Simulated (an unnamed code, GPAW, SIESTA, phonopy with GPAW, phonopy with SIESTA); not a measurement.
System: NaCl, space group Pm-3m.

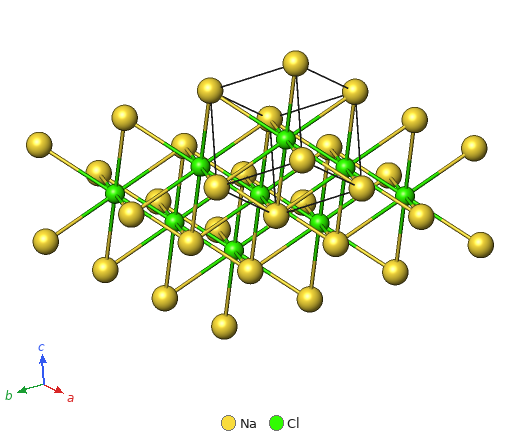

The structure (sodium yellow, chlorine green). 3×3×1 cells are drawn. Some periodic images of atoms are drawn too.

The structure is cubic, space group Pm-3m (No. 221). Conventional cell: a = 3.369 Å, b = 3.369 Å, c = 3.369 Å, α = 90.00°, β = 90.00°, γ = 90.00°. Na has 8 Cl at 2.92 Å nearest. Cl has 8 Na at 2.92 Å nearest. Farther neighbours and most contacts between anions are not listed.

```
Na Cl
1.0
     3.36863    0.00000    0.00000
     0.00000    3.36863    0.00000
     0.00000    0.00000    3.36863
Na Cl
1 1
Direct
  0.00000 0.00000 0.00000
  0.50000 0.50000 0.50000
```

Level of theory: DFT LDA, scalar-relativistic, plane waves, PAW, in the unnamed code. Run with cutoff 420 eV, 8×8×8 k-mesh, fixed occupations.

Question: Give the static dielectric tensor (ions relaxed, fixed cell) at this level of theory.

Cubic symmetry reduces a second-rank tensor to one number. Polar modes add to the electronic screening, so the static value lies above ε∞ (2.89 on average), here by 9.81. The static dielectric tensor (ions relaxed, fixed cell) is isotropic, 12.69.

Static dielectric tensor (ions relaxed, fixed cell):

```
12.69  0.00  0.00
 0.00 12.69  0.00
 0.00  0.00 12.69
```

Run time: 20 s on 2 threads of Arm Neoverse N1, shared host (unnamed code, DFPT phonons, LDA, NaCl, 2 atoms, k-mesh 8×8×8, cutoff 420 eV).

[Host names and launcher messages were left out of these logs when they were recorded.]

[Logs are printed without paths, hosts, clocks, repeated set-up lines and the standing remarks that a program may print on its own settings, such as how far it seeks lower states.]

[Hosts, paths, dates, database ids (printed as entryN), source tags and the programs' standing remarks are cut or masked in the printed files.]
